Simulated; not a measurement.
The input:

```
crystal:
  lattice:
    - [3.3085393866, 0.0, 0.0]
    - [0.0, 3.3085393866, 0.0]
    - [0.0, 0.0, 24.5911301015]
  atoms:
    - { symbol: Zr, position: [0.0, 0.0, 0.3082511579] }
    - { symbol: Au, position: [0.5, 0.5, 0.3830222253] }
    - { symbol: Zr, position: [0.0, 0.0, 0.4574863459] }
    - { symbol: Zr, position: [0.5, 0.5, 0.54251365] }
    - { symbol: Au, position: [0.0, 0.0, 0.6169777765] }
    - { symbol: Zr, position: [0.5, 0.5, 0.6917488443] }
basis:
  ecutwfc: 420
kpoints:
  mp_grid: { grid: [10, 10, 1] }
  band_path:
    path: [[0.5, 0, 0], [0, 0, 0], [0.5, 0.5, 0], [0.5, 0, 0]]
    npoints: 12
hamiltonian:
  xc: pbe
scf:
  occupations: { method: gaussian, width: 0.1 }
  n_extra_bands: 36
output:
  forces: true
  eigenvalues: true
  populations: true
  fatbands: true
  write_density: true
  write_potential: true
  elf: true
  volumetric_format: npy
magnetization:
  noncollinear: true
  spin_orbit: true
efield:
  axis: 3
  dipole_correction: true
  ramp_width: 0.04
```

Run as:
```bash
dft run input.yaml --threads 2 --pin off --max-ram 5632MiB --backend cpu --events-out ev --progress --plain --runs-dir out
```

Predict the main features of the band structure. The path is X–Γ–M–X.

A metal: 6 spinor bands cross the Fermi level along this path (the two partners of a degenerate pair count as two). The last band that the electron count would fill rises to 0.23 eV above the Fermi level between Γ and M, leaving holes there, and the next band dips to 0.14 eV below it between M and X, holding electrons: an overlap of 0.37 eV. Bands cross the Fermi level on every line of the path. At M the nearest levels lie 1.23 eV below and 0.11 eV above the Fermi level.

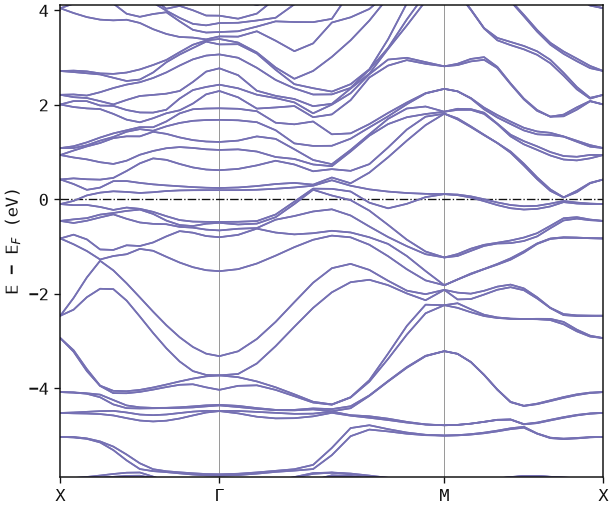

Band structure. Energies are counted from the Fermi level.

Time and hardware: the PBE single point with spin-orbit coupling behind this (6 atoms in its input) took 6.4 min on 2 threads of Arm Neoverse V2, with a peak memory of 2.3 GiB. The host was shared, and the program was a development build.
